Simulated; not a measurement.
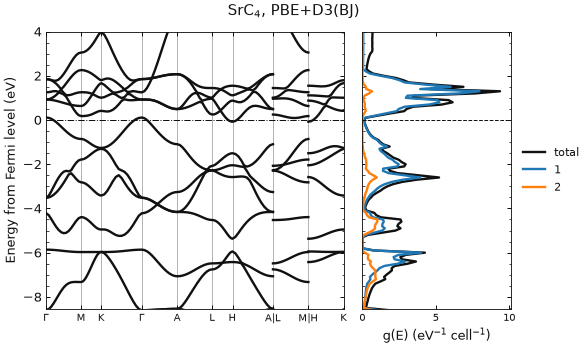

Band structure and density of states. Energies are counted from the Fermi level. The partial curves are projected on Löwdin-orthogonalised atomic shells.

Structure: SrC4, space group P-6m2 (No. 187), 5 atoms in the cell.

DFT PBE+D3(BJ), scalar-relativistic, plane waves, PAW, no spin polarisation, 12×12×10 k mesh, 420 eV cutoff.

Question: Assign each number in the legend. The candidates: C 2p, C 2s.

Answer: 1 is C 2p; 2 is C 2s.

Question: Does this material conduct, going by its bands?

Answer: A metal: bands cross the Fermi level along this path.

The structure is an invented one, so it need not be a known or stable phase.

The PBE+D3(BJ) single point behind this (5 atoms in its input) took 85 s on one thread of Arm Neoverse V2, with a peak memory of 0.47 GiB. The host was shared, and the program was a development build.
